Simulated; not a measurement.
**Run report: Si2H6F (charge −1), single-point calculation**

The run: single-point calculation of Si2H6F, charge −1. Method and program: RHF-CCSD(T), frozen core/def2-TZVPPD.

The geometry comes from this level: PBE0-D4/def2-TZVPD.

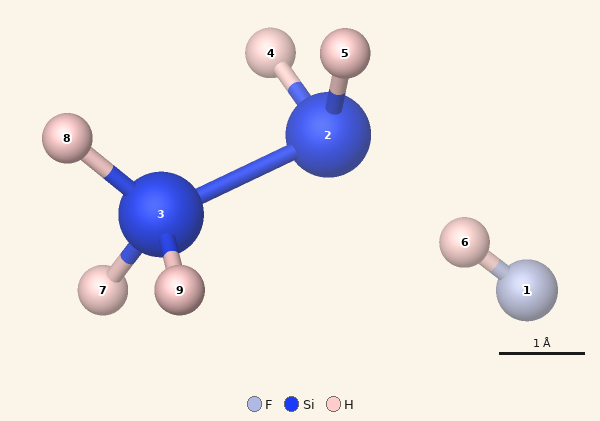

The structure as given in the input (ball-and-stick view, seen at a tilt; atoms are numbered from 1 in the order of the input). Bond lengths as drawn: F–H 0.99 Å, H–Si 1.51 to 1.53 Å and Si–Si 2.35 Å.

### Input file
```yaml
crystal:
  periodic: [false, false, false]
  atoms:
    - {symbol: F, position_ang: [-0.351596, 0.264114, -3.470776]}
    - {symbol: Si, position_ang: [0.124524, 0.877011, -0.410567]}
    - {symbol: Si, position_ang: [-0.027495, -0.841723, 1.188423]}
    - {symbol: H, position_ang: [-0.771765, 1.857273, 0.340325]}
    - {symbol: H, position_ang: [1.464732, 1.416700, 0.080054]}
    - {symbol: H, position_ang: [-0.204806, 0.446179, -2.513389]}
    - {symbol: H, position_ang: [-1.369113, -1.524864, 1.202258]}
    - {symbol: H, position_ang: [0.201594, -0.521311, 2.645048]}
    - {symbol: H, position_ang: [0.933725, -1.973279, 0.938623]}
basis:
  gaussian: {orbitals: "def2-TZVPPD.json"}
total_charge: -1
correlation: {method: ccsd_t}
```

Run on 4 threads of Intel Xeon, 31 GiB of memory available, shared host.

Run as:
```bash
dft run in.yaml --threads 4 --pin off --events-out ev --progress --plain --max-ram 9574MiB
```

### What the program printed
```
Functional definition: HF
  name "HF"
  cite "Fock, Z. Phys. 61, 126 (1930) doi:10.1007/BF01340294"
  parent pbe
  exchange = exact_x
  correlation = 0
1355 factors; integrals over basis functions are off by at most 1.0e-3 eV
mean field evaluation 1: about -18525.5334 eV, gradient 1.6e1 eV
mean field evaluation 2: about -18525.6410 eV, gradient 1.7e1 eV
mean field evaluation 4: about -18527.0136 eV, gradient 1.7e0 eV
mean field evaluation 8: about -18527.0342 eV, gradient 1.4e-1 eV
mean field evaluation 16: about -18526.7418 eV, gradient 5.0e0 eV
mean field -18527.03434927 eV, -680.8559542608 hartree, gradient 2.4e-6 eV, S^2 0.000000; 0 other end points of the search recorded, 0 dependent functions left out
11 core orbitals not correlated: weight in the atoms' cores, before any rotation towards them, 1.000 or more for the frozen orbitals, at most 0.000 for the correlated occupied ones
reference -18527.03434927 eV, -680.8559542608 hartree; 11, 11 occupied and 216, 216 virtual orbitals, 1355 factors
second order -15.27115251 eV of doubles, -0.00000000 eV of singles
cycle   1  -16.01582831 eV  change   -7.4e-1 eV  update   9.8e-2
cycle   2  -16.46284066 eV  change   -4.5e-1 eV  update   3.1e-2
cycle   3  -16.55588957 eV  change   -9.3e-2 eV  update   1.6e-2
cycle   4  -16.54624829 eV  change    9.6e-3 eV  update   4.2e-3
cycle   5  -16.54425376 eV  change    2.0e-3 eV  update   1.8e-3
cycle   6  -16.54432003 eV  change   -6.6e-5 eV  update   5.6e-4
cycle   7  -16.54402332 eV  change    3.0e-4 eV  update   2.2e-4
cycle   8  -16.54397985 eV  change    4.3e-5 eV  update   8.4e-5
cycle   9  -16.54402498 eV  change   -4.5e-5 eV  update   3.9e-5
cycle  10  -16.54403675 eV  change   -1.2e-5 eV  update   1.6e-5
```

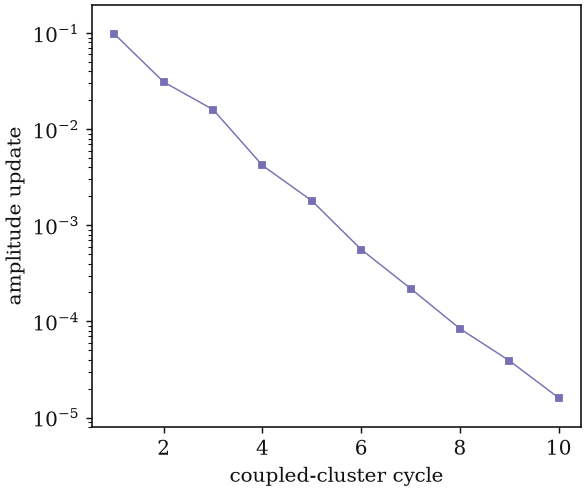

Convergence of the coupled-cluster equations: amplitude update against the coupled-cluster cycle. The residual falls at every step.

```
perturbative correction -0.56513501 eV, -0.0207683286 hartree
Total energy: -18544.14352103 eV, -681.4847047260 hartree
```

### Results in brief

| quantity | value |
| --- | --- |
| outcome | converged |
| total energy | −18544.1435 eV |
| mean-field energy | −18527.0343 eV |
| CCSD correlation | −16.5440 eV |
| (T) correction | −0.5651 eV |
| T1 diagnostic | 0.014 |
| SCF solution under orbital rotations | stable |
| wall time | 21 s (CPU time 77 s) |
| peak memory | 4.4 GiB |
